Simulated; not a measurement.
## LiCl (Fm-3m): heat capacity C_V against temperature, fitted and tested on a withheld row

The database entry behind the starting cell differs from later determinations by our own check (0.1 to 0.3 % short, probably kX units), so it need not match the best structure at ambient conditions.

System: LiCl (Fm-3m), 1 Li and 1 Cl in the cell. Cell as run: a = 3.642, b = 3.642, c = 3.642 Å, angles 60.0, 60.0, 60.0°, 2 atoms. From the study “LiCl (Fm-3m): phonons and vibrational spectra”.

Method: DFT PBE, scalar-relativistic, plane waves, PAW. Settings shared by all rows: cutoff 420 eV, 8×8×8 k-mesh, 4×4×4 q-mesh, fixed occupations. Without the field, the optical modes at Γ form one degenerate level at 167 cm⁻¹. With the macroscopic field of the longitudinal modes the top of the zone-centre spectrum lies at 383 cm⁻¹, against 167 cm⁻¹ without it. These are harmonic frequencies at zero temperature: anharmonic shifts, linewidths and thermal expansion are left out.

Harmonic thermodynamic functions per atom, from the density of states. Interpolated from a 4×4×4 q mesh.

Results; the value marked ? is withheld:

```tsv
temperature (K)	heat capacity C_V (J/mol-atom/K)
0	0.00
50	5.65
100	14.94
200	21.47
300	?
400	23.97
500	24.31
600	24.50
700	24.62
800	24.69
900	24.74
1000	24.78
```

**Question.** Choose a law, fit it, and give the withheld heat capacity C_V (temperature = 300 K).

**Law.** At high temperature the harmonic heat capacity approaches 3R as C_V = 3R (1 − Θ²/20T² + b/T⁴), a parabola in 1/T², with Θ the second-moment Debye temperature. Only rows above 0.85 × 3R are used. In symbols, C_V = c0 + c1 w + c2 w², w = 10⁴/T², with heat capacity C_V in J/mol-atom/K.

**Fit.** Least squares on 8 rows gives c0 = 24.9395, c1 = -16.0563 and c2 = 8.7132.

```tsv
temperature (K)	w	computed	fit	computed − fit
200	0.25	21.47	21.470	0.000
400	0.0625	23.97	23.970	0.000
500	0.04	24.31	24.311	-0.001
600	0.027778	24.50	24.500	0.000
700	0.020408	24.62	24.615	0.005
800	0.015625	24.69	24.691	-0.001
900	0.012346	24.74	24.743	-0.003
1000	0.01	24.78	24.780	0.000
```

The intercept, 24.94, stands against 3R = 24.94 J/(mol K). From the linear term, Θ = √(−20 × 10⁴ c1 / c0) = 359 K.

**Prediction.** At temperature = 300 K, w = 0.11111, so the law predicts 23.263 J/mol-atom/K. The computed value is 23.27 J/mol-atom/K, within one unit of its last digit of the prediction. The row lies between fitted rows, so this is an interpolation. The miss is of the size of the rounding of the printed values.

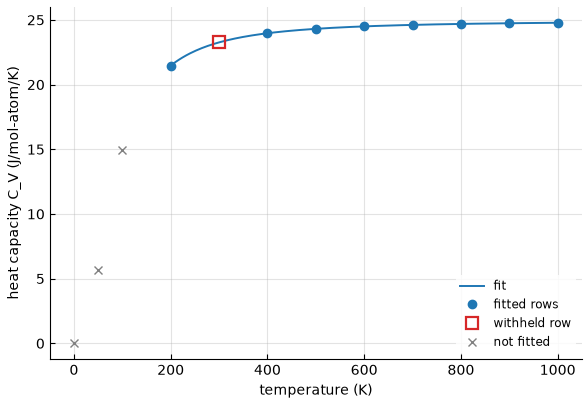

The rows, the fitted law and the withheld row.

The run (DFPT phonons, PBE, LiCl, 2 atoms, k-mesh 8×8×8, cutoff 420 eV, q-mesh 4×4×4) took 26 s on 4 threads of Arm Neoverse V2, shared host.

[Logs are printed without paths, hosts, clocks, repeated set-up lines and the standing remarks that a program may print on its own settings, such as how far it seeks lower states.]

[Hosts, paths, dates, database ids (printed as entryN), source tags and the programs' standing remarks are cut or masked in the printed files.]
